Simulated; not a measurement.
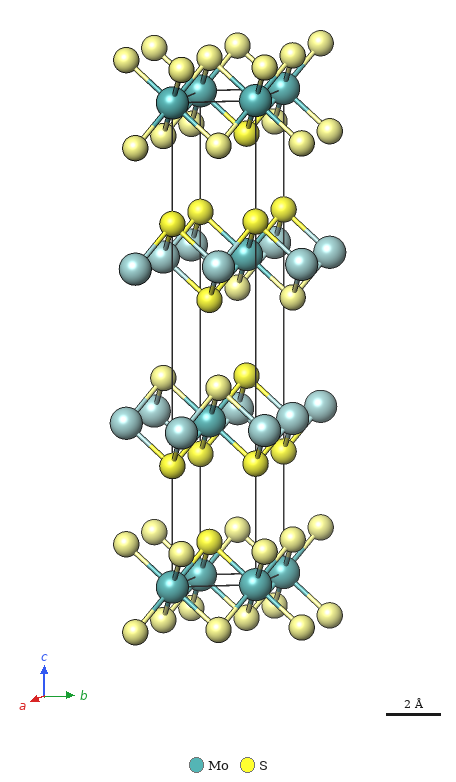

**Figure 1.** The structure (ball-and-stick view of the cell 3 times as large as that of the calculation, set on its symmetry axes, seen slightly off an axis; neighbours outside the cell are drawn fainter). An atom can appear more than once, as a periodic image.

**MoS2: single-point calculation**

- system: MoS2 (R-3m, 3 atoms in the cell)
- method: DFT PBE+D3(BJ), scalar-relativistic, plane waves, PAW, PAW set soft_1, spin-polarised

The structure derives from an entry of the Crystallography Open Database. Figures and captions count atoms from 1; the log counts them from 0 in places.

### Input
```yaml
crystal:
  lattice:
    - [1.5855007458, 0.9153892824, 6.115]
    - [-1.5855007458, 0.9153892824, 6.115]
    - [0.0, -1.8307785648, 6.115]
  atoms:
    - { symbol: Mo, position: [0.0, 0.0, 0.0], spin: 1.0 }
    - { symbol: S, position: [0.75, 0.75, 0.75] }
    - { symbol: S, position: [0.25, 0.25, 0.25] }
basis:
  ecutwfc: 420
kpoints:
  mp_grid: { grid: [6, 6, 6] }
hamiltonian:
  xc: pbe
  pseudopotentials: { kind: paw, paw: { folder: soft_1 } }
  dispersion: d3bj
scf:
  occupations: { method: gaussian, width: 0.1 }
  lower_state_search: "off"
output:
  forces: true
  stress: true
  eigenvalues: true
  populations: true
magnetization:
  spin_polarized: true
```

Command:
```bash
dft run input.yaml --threads 1 --pin off --max-ram 3072MiB --backend cpu --events-out ev --progress --plain --runs-dir out
```

### Output
```
basis.fft_grid_basis auto: the FFT boxes are laid along the combinations [[1, 0, -1], [0, 1, -1], [0, 0, 1]] of the cell's own vectors, 3.171, 3.171 and 6.383 Å long. The dense box has 24×24×45 points. Along the cell's own vectors, as sized, it would have 45×45×45, 3.52 times as many. Of the 12 symmetry operations that the crystal satisfies within crystal.symmetry.tolerance (time reversal apart; of a slab, those that keep its plane) the dense box along the cell's own vectors carries 12, and the one as laid loses 8 of those. basis.fft_grid_basis: typed keeps the cell's own vectors: state it where this run's energies or levels are differenced outside the engine with another run's, or held beside a run that keeps those vectors.
Engine: dft, aarch64-unknown-linux-gnu
Pseudopotentials: kind: paw
Pseudopotential: Mo, paw, valence charge 14, recommended cutoff 420 eV (normal), [file]
Pseudopotential: S, paw, valence charge 6, recommended cutoff 420 eV (normal), [file]
Functional definition: PBE
  parameter kappa = 0.804
  parameter beta = 0.06672455060314922
  exchange = pbe_x(kappa = kappa, mu = beta*pi^2/3)
  correlation = pbe_c(beta = beta)
Crystal: 3 atoms, lattice volume = 53.250 Å³
Basis set: ecut = 420 eV, 1023 PW (Γ), FFT grids on a1−a3, a2−a3, a3, exchange–correlation on 48×48×90 points (8 copies of the dense FFT grid, shifted against one another)
Bands: 18, of which v1, the nominal top of the filled ones, is band 13 counted from 1 (12 counted from 0)
Symmetry: 12 space group operations
Space group: R-3m (ITA 166), of the structure as read, at distance tolerance 3.8e-5 Å
Magnetic group: BNS 166.97 (UNI 1327), of the structure as read, at distance tolerance 3.8e-5 Å
k-points: 32 of 216
Non-local potential: Mo, projectors of the file, l = 0: 3, l = 1: 2, l = 2: 2, l = 3: 1
Non-local potential: S, projectors of the file, l = 0: 2, l = 1: 2, l = 2: 1
PAW form: soft (Blöchl's): semilocal exchange-correlation on the pseudo side does not see the compensation charge
PAW one-centre angular grid: Mo, 590 points (default); XC on 64 Gauss nodes
PAW one-centre angular grid: S, 110 points (default); XC on 64 Gauss nodes
Initial density: superposition of atomic densities (chi_scale 0.1, normalization cell)
Starting moments: Σ|m| = 1 μB on 1 of 3 sites
Initial wavefunctions: pseudopotential atomic-orbital guess
Functional: x = pbe(κ = 0.804, μ = 0.2195149727645171), c = pbe(β = 0.06672455060314922)
SCF iter   1: F=—  HF=-6764.638762 eV  |F-HF|=—  |Δ(HF+E_count)|=         —  Δρ=6.63e-2 (↑6.63e-2 ↓3.23e-2)  dr2=7.01e0  dr2_m=3.43e-1  M=0.100 μB ∫|m|=0.244 μB  β_m=0.30  ethr=3.10e-3  ⟨swp⟩=6.1  Hψ=6874  notcnv=0
preconditioner: auto → Kerker (q_TF=auto, 2.421 Å⁻¹)  [metal: Δε(μ)=0.088 eV  Ē_g=9.755 eV  σ=0.100 eV  W_gap=0.40  n_scr=16 (ndim 8)  ℏωp=21.6 eV  f_vac=0.002  D(μ)=0.77/eV (n_scr^D=2)]
spin=Collinear: Kerker preconditioning applied to the charge; magnetization (m = ρ↑ − ρ↓) channel mixes plain (no charge-response kernel on spin).
SCF iter   2: F=—  HF=-6763.540977 eV  |F-HF|=—  |Δ(HF+E_count)|=    1.10e0  Δρ=3.88e-2 (↑3.88e-2 ↓2.03e-2)  dr2=1.56e0  dr2_m=1.87e-1  M=0.038 μB ∫|m|=0.209 μB  β_m=0.30  ethr=3.10e-3  ⟨swp⟩=3.7  Hψ=2752  notcnv=0  defer=47
preconditioner: auto → none  [insulator: Δε(μ)=0.158 eV  Ē_g=9.348 eV  σ=0.100 eV  W_gap=0.71  n_scr=16 (ndim 8)  ℏωp=21.6 eV  f_vac=0.002  D(μ)=0.39/eV (n_scr^D=2)  ε∞_Penn≈6.3]
SCF iter   3: F=—  HF=-6763.217813 eV  |F-HF|=—  |Δ(HF+E_count)|=   3.23e-1  Δρ=1.78e-2 (↑1.78e-2 ↓1.50e-2)  dr2=1.11e-1  dr2_m=9.76e-2  M=0.026 μB ∫|m|=0.182 μB  β_m=0.30  ethr=3.10e-3  ⟨swp⟩=2.6  Hψ=2034  notcnv=0  defer=47
SCF iter   4: F=—  HF=-6763.227588 eV  |F-HF|=—  |Δ(HF+E_count)|=   9.78e-3  Δρ=1.28e-2 (↑9.94e-3 ↓1.28e-2)  dr2=2.43e-2  dr2_m=5.27e-2  M=0.022 μB ∫|m|=0.150 μB  β_m=0.30  ethr=4.26e-4  ⟨swp⟩=1.9  Hψ=1803  notcnv=0  defer=45
SCF iter   5: F=—  HF=-6763.241511 eV  |F-HF|=—  |Δ(HF+E_count)|=   1.39e-2  Δρ=8.87e-3 (↑8.87e-3 ↓6.79e-3)  dr2=8.86e-3  dr2_m=2.94e-2  M=0.017 μB ∫|m|=0.119 μB  β_m=0.30  ethr=9.36e-5  ⟨swp⟩=2.5  Hψ=1958  notcnv=0  defer=45
SCF iter   6: F=—  HF=-6763.246057 eV  |F-HF|=—  |Δ(HF+E_count)|=   4.55e-3  Δρ=6.31e-3 (↑5.30e-3 ↓6.31e-3)  dr2=1.43e-3  dr2_m=1.64e-2  M=0.012 μB ∫|m|=0.098 μB  β_m=0.30  ethr=3.41e-5  ⟨swp⟩=2.5  Hψ=1628  notcnv=0  defer=45
SCF iter   7: F=—  HF=-6763.249133 eV  |F-HF|=—  |Δ(HF+E_count)|=   3.08e-3  Δρ=4.45e-3 (↑4.45e-3 ↓4.28e-3)  dr2=4.65e-5  dr2_m=9.29e-3  M=0.008 μB ∫|m|=0.079 μB  β_m=0.30  ethr=5.51e-6  ⟨swp⟩=1.7  Hψ=1468  notcnv=0  defer=45
Mixer restart at iter 7: flushing history
spin-set hold released at iteration 7 (site moments contracting): the magnetisation degrees of freedom join the quasi-Newton model from the next iteration; the mixer history was flushed
SCF iter   8: F=—  HF=-6763.250991 eV  |F-HF|=—  |Δ(HF+E_count)|=   1.86e-3  Δρ=3.36e-3 (↑3.23e-3 ↓3.36e-3)  dr2=4.88e-5  dr2_m=5.29e-3  M=0.006 μB ∫|m|=0.064 μB  β_m=0.65  ethr=1.79e-7  ⟨swp⟩=2.9  Hψ=2184  notcnv=0  defer=45
SCF iter   9: F=—  HF=-6763.256480 eV  |F-HF|=—  |Δ(HF+E_count)|=   5.49e-3  Δρ=2.10e-3 (↑2.10e-3 ↓1.39e-3)  dr2=2.04e-2  dr2_m=6.97e-5  M=0.000 μB ∫|m|=0.014 μB  β_m=0.40  ethr=1.79e-7  ⟨swp⟩=4.2  Hψ=2867  notcnv=0  defer=45  recentre
SCF iter  10: F=—  HF=-6763.253713 eV  |F-HF|=—  |Δ(HF+E_count)|=   2.77e-3  Δρ=3.25e-4 (↑3.08e-4 ↓3.25e-4)  dr2=1.61e-6  dr2_m=4.87e-5  M=-0.001 μB ∫|m|=0.013 μB  β_m=0.70  ethr=1.79e-7  ⟨swp⟩=4.2  Hψ=2877  notcnv=0  defer=46
SCF iter  11: F=—  HF=-6763.253773 eV  |F-HF|=—  |Δ(HF+E_count)|=   6.00e-5  Δρ=1.55e-4 (↑1.52e-4 ↓1.55e-4)  dr2=5.15e-8  dr2_m=1.15e-5  M=-0.000 μB ∫|m|=0.006 μB  β_m=0.85  ethr=6.19e-9  ⟨swp⟩=3.1  Hψ=2438  notcnv=0  defer=46
SCF iter  12: F=—  HF=-6763.253793 eV  |F-HF|=—  |Δ(HF+E_count)|=   1.93e-5  Δρ=1.29e-5 (↑1.21e-5 ↓1.29e-5)  dr2=1.53e-7  dr2_m=4.08e-8  M=-0.000 μB ∫|m|=0.000 μB  β_m=0.79  ethr=1.98e-10  ⟨swp⟩=4.3  Hψ=3386  notcnv=0  defer=46
iter 13 did not close the SCF: its close was put off for a magnetic moment that had not settled (scf_convergence_deferred on its scf_iter line)
SCF iter  13: F=-6763.253793 eV  HF=-6763.253793 eV  |F-HF|=6.58e-9  |Δ(HF+E_count)|=   1.02e-8  Δρ=5.46e-6 (↑5.46e-6 ↓4.29e-6)  dr2=2.43e-8  dr2_m=9.27e-9  M=-0.000 μB ∫|m|=0.000 μB  β_m=0.79  ethr=1.98e-10  ⟨swp⟩=8.0  Hψ=6175  notcnv=0
iter 14 did not close the SCF: its close was put off for a magnetic moment that had not settled (scf_convergence_deferred on its scf_iter line)
SCF iter  14: F=-6763.253793 eV  HF=-6763.253793 eV  |F-HF|=3.32e-9  |Δ(HF+E_count)|=   1.09e-8  Δρ=2.46e-6 (↑1.80e-6 ↓2.46e-6)  dr2=6.27e-9  dr2_m=1.25e-9  M=-0.000 μB ∫|m|=0.000 μB  β_m=0.70  ethr=9.36e-11  ⟨swp⟩=2.4  Hψ=4507  notcnv=0
iter 15 did not close the SCF: its close was put off for a magnetic moment that had not settled (scf_convergence_deferred on its scf_iter line)
SCF iter  15: F=-6763.253793 eV  HF=-6763.253793 eV  |F-HF|=3.73e-11  |Δ(HF+E_count)|=  1.15e-10  Δρ=5.84e-7 (↑3.92e-7 ↓5.84e-7)  dr2=1.37e-10  dr2_m=1.01e-10  M=-0.000 μB ∫|m|=0.000 μB  β_m=0.82  ethr=2.41e-11  ⟨swp⟩=2.0  Hψ=3714  notcnv=0
SCF iter  16: F=-6763.253793 eV  HF=-6763.253793 eV  |F-HF|=2.73e-12  |Δ(HF+E_count)|=  1.55e-10  Δρ=1.23e-7 (↑9.76e-8 ↓1.23e-7)  dr2=6.02e-12  dr2_m=4.81e-12  M=-0.000 μB ∫|m|=0.000 μB  ethr=1.00e-12  ⟨swp⟩=1.0  Hψ=3104  notcnv=0
WARN: the starting moments were not kept: the SCF closed with an absolute magnetisation of 3.1e-6 μB, where they sum to 1 μB in size (1 site). That is at most 0.1 of that sum. Measured as dr2_m measures the in/out step, that magnetisation stands 1.2e-12 eV from none, at or under the dr2_threshold of 1.0e-7 eV: it is no larger than a step whose dr2_m would equal this threshold. The system may hold no moment; this SCF shows only that its start led to no more than that. To try another start: raise the starting moments (crystal.atoms[].spin, magnetization.per_species, magnetization.initial_magnetization, or on a non-collinear deck that types none of these the spinor_matrix: blocks that start its atoms; where the total moment is fixed, keep their sum and leave initial_magnetization as it is; typed ones take the place of any that the run laid by itself, positive ones on a crystal's lanthanoids without a Hubbard term where scf.initial_density.shell_occupations: [] is typed) or, if the notice of its spin-set hold's release reads "site moments contracting" or "site moments show no strong build", lengthen the hold (scf.mixing.spin_hold: { on: { confirm: 4 } }). Each may lead to a state that holds a moment. A second SCF, from the converged charge density, with the starting moments and any scf.initial_density.shell_occupations laid on it anew, would have followed, and was not run: the deck does not ask for one (magnetization.retry_lost_moments is false, the default). To let it run, set magnetization.retry_lost_moments: true and run the deck again, where that key's refused combinations let it; where memory then withholds it, that run's warning says so.
SCF 1 converged in 16 iterations: F = -6763.253793 eV  dr2 = 6.02e-12
  greatest PAW one-centre occupation: 0.999 electrons in one spin orbital (limit 2), on the Mo atom at site 0 (counted from 0), in its partial waves of l = 0
```

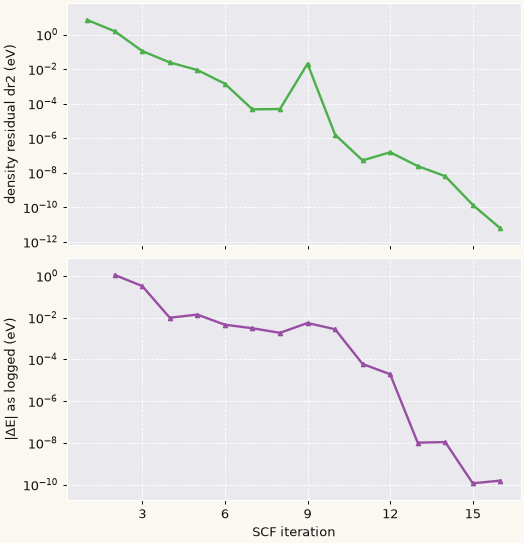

**Figure 2.** Convergence of the self-consistent field: density residual dr2 and size of the energy change against the SCF iteration. The residual falls unevenly and jumps up by a factor of two or more 2 times on the way down.

```
SCF converged after 16 iterations
Magnetization: -0.0000 μB (13.0000 up, 13.0000 down)
Absolute magnetization: 0.0000 μB (∫|ρ↑−ρ↓|, with the PAW one-centre terms)
Spin contamination: 0.0000 ħ² per cell (⟨S²⟩ above its minimum at these occupations)
Per-site moments (μB) at R_I (Å): [(-1.9528823696569168e-7, 0.9838645337942392), (6.371202053207653e-8, 0.9838645337942392), (6.371202055399618e-8, 0.9838645337942398)]
Free energy (F): -6763.253793 eV
Harris-Foulkes:  -6763.253793 eV  (|F-HF|=2.73e-12)
Internal energy: -6763.251102 eV  (E = F + TS)
E sigma→0 (E₀):  -6763.252447 eV
Entropy (-TS):   -0.002691 eV (-0.897 meV/atom)
Fermi energy:    11.039732 eV
--- Per-component energies (eV) ---
  E_band       = -155.206343
  E_kinetic    = 636.756649
  E_local      = -1974.444796  (includes V_loc(G=0)·N_el)
  E_nonlocal   = 217.252275
  E_hartree    = 765.296880
  E_xc         = -355.057326
  E_vxc        = -386.557575  (∫ρ·V_xc dr)
  E_paw        = -4428.833992  (= ΣΔE_a)
  E_vpaw       = -178.806668  (= ΣTr[D̂ρ^β])
  E_aug_tail   = 0.000045  (compensation charges beyond the density's cutoff)
  E_ewald      = -1622.939595
  E_disp       = -1.281241  (pairwise vdW)
  E_smearing   = -0.002691  (= −TS)
  E_closure    = -0.000000  (closes the sum)
  Σ components = -6763.253793   (vs F -6763.253793, Δ=0.00e0)
--- Forces (eV/Å), atoms counted from 1 ---
  atom   1  Mo     0.00000000     0.00000000     0.00000000
  atom   2  S      0.00000000    -0.00000000     0.95055478
  atom   3  S      0.00000000     0.00000000    -0.95055478
  max |Σ_I F_I| component: 1.11e-16 eV/Å
--- Stress (GPa, compression-positive) ---
        2.807325       0.000000       0.000000
        0.000000       2.807325       0.000000
        0.000000       0.000000       6.405831
  P = ⅓ Tr σ = 4.0068 GPa (40.068 kbar)
--- Band table (eV; the first three rows and the last of 64) ---
  k-point 0 ↑: bands = ["-50.6103", "-24.6753", "-24.5958", "-24.5958", "-3.9870", "-2.3486", "4.1318", "6.9812", "6.9812", "9.4293", "9.9680", "10.1485", "10.1485", "10.9567", "10.9567", "14.5793", "14.5793", "17.2804"]
  k-point 1 ↑: bands = ["-50.6002", "-24.6968", "-24.6549", "-24.6187", "-3.5458", "-2.2761", "4.6759", "6.2406", "7.1762", "8.2105", "9.2735", "9.5645", "10.0138", "11.4029", "11.8376", "13.9002", "14.3804", "18.6089"]
  k-point 2 ↑: bands = ["-50.5801", "-24.8939", "-24.6643", "-24.6139", "-2.6166", "-1.9643", "5.1201", "5.5805", "6.4815", "7.0680", "8.4184", "9.2780", "9.4308", "12.1427", "12.4073", "14.4902", "14.7346", "17.6641"]
  k-point 31 ↓: bands = ["-50.6103", "-24.6755", "-24.5958", "-24.5958", "-3.7344", "-2.7597", "5.1148", "6.9980", "6.9980", "7.3166", "10.1589", "10.1589", "10.8552", "10.8552", "11.1495", "14.6947", "14.6947", "17.1922"]
--- Löwdin populations: 3 sites ---
  site symbol       q [e]    m [muB]
     0     Mo     13.6991    -0.0000
     1      S      6.0508     0.0000
     2      S      6.0508     0.0000
  spilling = 0.007667 (of n_electrons = 26.000000)
```

### File populations.tsv
```
# site	symbol	l	j	q_up	q_dn
# orbitals = lowdin
# n_electrons = 26.000000
# spilling = 0.007667
0	Mo	0_4S	-	0.976631	0.976631
0	Mo	0_5S	-	0.271165	0.271165
0	Mo	1_4P	-	2.997489	2.997489
0	Mo	2_4D	-	2.604254	2.604255
1	S	0_3S	-	0.876909	0.876909
1	S	1_3P	-	2.148484	2.148484
2	S	0_3S	-	0.876909	0.876909
2	S	1_3P	-	2.148484	2.148484
```

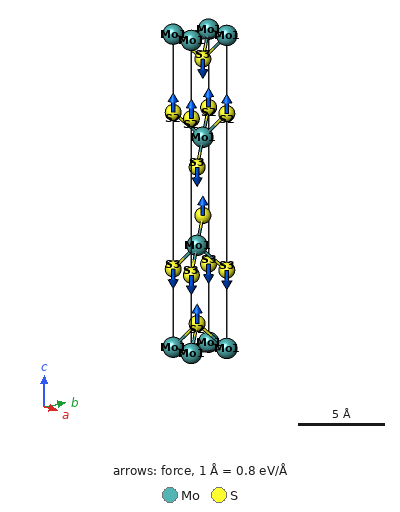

**Figure 3.** Forces on the atoms as blue arrows (ball-and-stick view of the cell 3 times as large as that of the calculation, set on its symmetry axes, seen slightly off an axis; atoms are numbered from 1 in the order of the input). The largest act on S2, S3 (0.95 eV/Å). The geometry is not a stationary point of this energy.

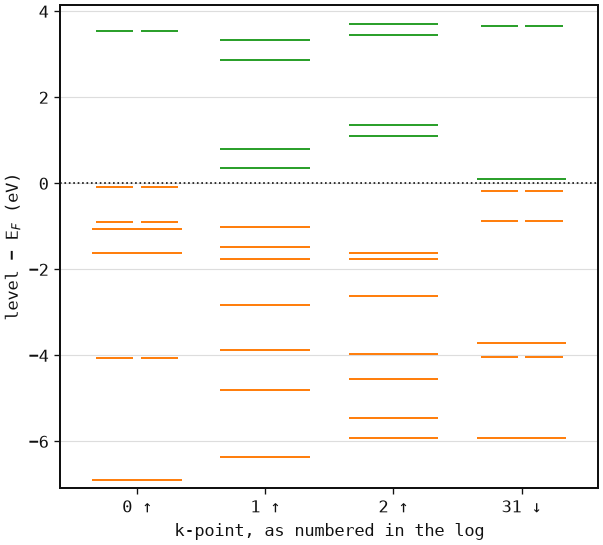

**Figure 4.** Kohn–Sham levels near the Fermi level (dotted) at the few k-points that the log prints; levels within 0.02 eV of each other stand side by side. The system is metallic on the full mesh.

### Key numbers

- outcome: converged
- space group (tolerance 0.01 Å): R-3m (166)
- electrons treated: 26
- free energy: −6763.2538 eV
- Fermi energy: 11.040 eV
- gap on the k-point mesh: none (metallic)
- net moment of the cell: 0.00 μB
- integrated absolute moment: 0.00 μB
- pressure: 4.01 GPa
- largest force (length of the vector): 0.951 eV/Å
- hardware: 1 thread of Arm Neoverse V2, 24 GiB of memory available, shared host
- wall time: 6.6 s
- peak memory: 0.31 GiB

The program warns: some starting moments were not kept.
